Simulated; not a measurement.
# CsSnI₃: electron bands

CsSnI₃ (space group Pm3̄m, No. 221); a = 6.206 Å. The plot shows bands computed with LDA (a plane-wave cutoff of 420 eV and 4 × 4 × 4 k-points). Zero is the top of the valence band.

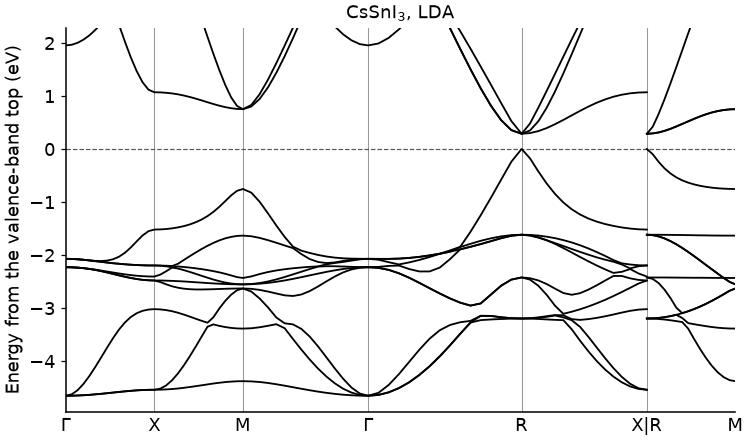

Both band edges lie at R on this path. The gap is 0.29 eV and direct on this path, to within 0.01 eV. The top valence bands (9 of them) reach down to −4.7 eV. The run leaves out spin–orbit coupling, which for I and Sn splits and shifts bands noticeably.

| point | highest filled (eV) | lowest empty (eV) | difference (eV) |
| --- | --- | --- | --- |
| Γ | −2.07 | 1.95 | 4.03 |
| X | −1.52 | 1.07 | 2.59 |
| M | −0.76 | 0.75 | 1.51 |
| R | 0.00 | 0.29 | 0.29 |

Cost of the run (SCF, bands and DOS, LDA, CsSnI3, 5 atoms, k-mesh 4×4×4, cutoff 420 eV, dense mesh 8×8×8): 48 s of wall time on 2 threads of Arm Neoverse V1, shared host.
